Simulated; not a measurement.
# The crystal structure of K₂MgF₄

K₂MgF₄, tetragonal, space group I4/mmm (No. 139); a = 3.880 Å and c = 12.785 Å. Cell and atoms were relaxed with LDA.

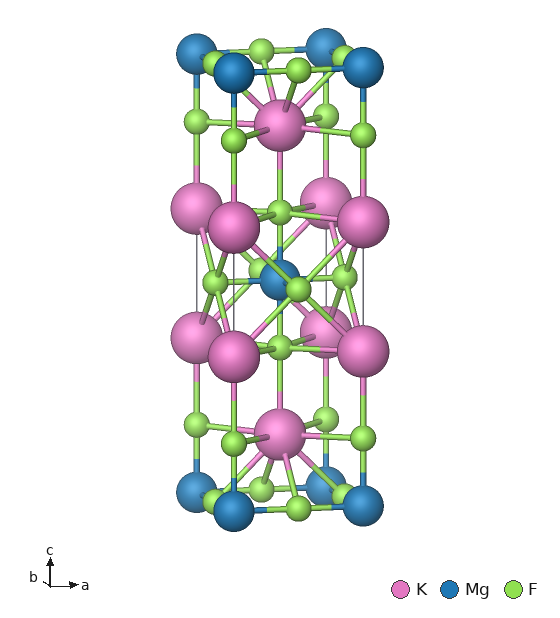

An atom on a face belongs half to this cell, one on an edge a quarter and one at a corner an eighth, since the neighbouring cells share it. That gives:

| element | place | drawn | share of each | atoms |
| --- | --- | --- | --- | --- |
| K | on an edge | 8 | 1/4 | 2 |
| K | inside | 2 | 1 | 2 |
| Mg | at a corner | 8 | 1/8 | 1 |
| Mg | inside | 1 | 1 | 1 |
| F | on an edge | 16 | 1/4 | 4 |
| F | on a face | 4 | 1/2 | 2 |
| F | inside | 2 | 1 | 2 |

So the cell holds 4 K, 2 Mg and 8 F, which is two formula units of K₂MgF₄.

Its volume is 192.50 Å³ and the atoms in it weigh 356.99 u, so the density is 356.99 × 1.6605 / 192.50 = 3.08 g/cm³.

The structure is taken as given: this run doesn't tell whether it is the form that the compound takes at room conditions.

The run (cell relaxation, LDA, K2MgF4, 7 atoms, k-mesh 9×9×9, cutoff 420 eV) took 28 s on 1 thread of AMD EPYC 9R45 (Zen 5), shared host.
